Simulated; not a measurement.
# How fast a defect catches an electron: Al_i in SrAl₂S₄

An Al interstitial, placed in a void with 6 neighbours (Al_i) in SrAl₂S₄ (Cccm), in a supercell of 56 atoms. It takes up an electron and goes from charge +2 to +1, without light: the energy goes into the lattice (PBEsol curves).

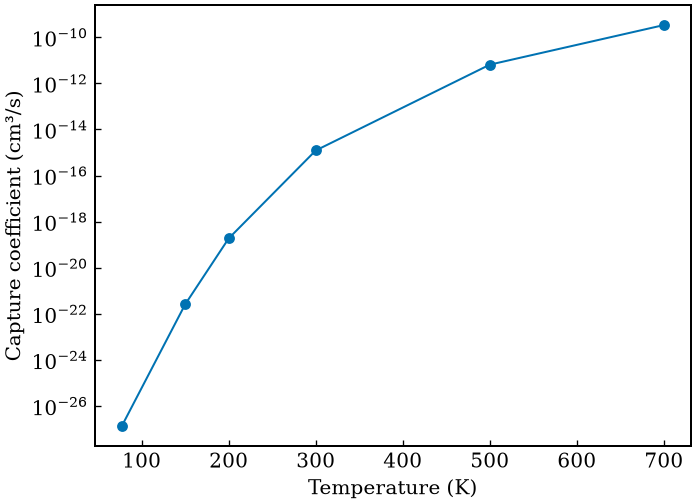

At 300 K the coefficient is 1.2 × 10⁻¹⁵ cm³/s. With 1 × 10¹⁶ such defects per cm³ a free electron would last about 0.082 s if nothing else caught it; capture with light isn't counted. From 77 to 700 K it changes by a factor of 2.6 × 10¹⁷, upwards, as is usual for capture by vibrations. The rate allows for one effective coordinate of the defect and for a long-range polar vibration of the host, which can carry much of it. In PBEsol each capture sets 3.05 eV free, which goes into vibrations; as the gap is too small there, the true figure may well be larger. Such rates depend exponentially on the curves, so errors of a power of ten or more are common, and a semilocal functional misplaces the level. Whether SrAl₂S₄ takes this structure at room conditions isn't tested here.

Values given without a source come from calculations.

Wall times in the study that this comes from, which may hold more runs than are used here, all on 4 threads of Arm Neoverse V2, shared host:

| run | level | formula | atoms | charge | k-mesh | cutoff | runs | wall time |
| --- | --- | --- | --- | --- | --- | --- | --- | --- |
| relaxation of atoms | PBEsol | Sr8Al17S32 | 57 | +1 | 1×1×1 | 420 eV | 1 | 27 s |
| relaxation of atoms | PBEsol, spin-polarised | Sr8Al17S32 | 57 | +2 | 1×1×1 | 420 eV | 1 | 89 s |
| relaxation of atoms | PBEsol | SrAl2S4 | 28 | 0 | 1×1×2 | 420 eV | 1 | 5.5 s |
| SCF, from a saved state | PBEsol | Sr8Al17S32 | 57 | +1 | 1×1×1 | 420 eV | 6 | 3.7 to 8 s each |
| SCF, from a saved state | PBEsol, spin-polarised | Sr8Al17S32 | 57 | 0 | 1×1×1 | 420 eV | 2 | 16 to 20 s each |
| SCF and fields at the nuclei, from a saved state | PBEsol, spin-polarised | Sr8Al17S32 | 57 | +2 | 1×1×1 | 420 eV | 1 | 15 s |
| SCF | PBEsol | SrAl2S4 | 28 | 0 | 1×1×2 | 420 eV | 1 | 3.7 s |
| SCF and bands | PBEsol | SrAl2S4 | 14 | 0 | 6×6×3 | 420 eV | 2 | 28 to 37 s each |
| SCF, from a saved state | PBEsol, spin-polarised | Sr8Al17S32 | 57 | +2 | 1×1×1 | 420 eV | 5 | 7 to 18 s each |
| SCF | PBEsol | Sr8Al17S32 | 57 | +1 | 1×1×1 | 820 eV | 1 | 35 s |
| SCF, from a saved state | PBEsol | Sr8Al17S32 | 57 | +1 | 1×1×1 | 820 eV | 4 | 28 to 31 s each |
| SCF and states at listed k-points, from a saved state | PBEsol | SrAl2S4 | 14 | 0 | 6×6×3 | 420 eV | 1 | 4.7 s |
| capture-carriers (post-processing) | PBEsol | Sr8Al17S32 | 57 | +1 | – | – | 1 | 1.8 s |

Each time is that of one step. Some steps read the files of earlier runs, which need not all be listed here.
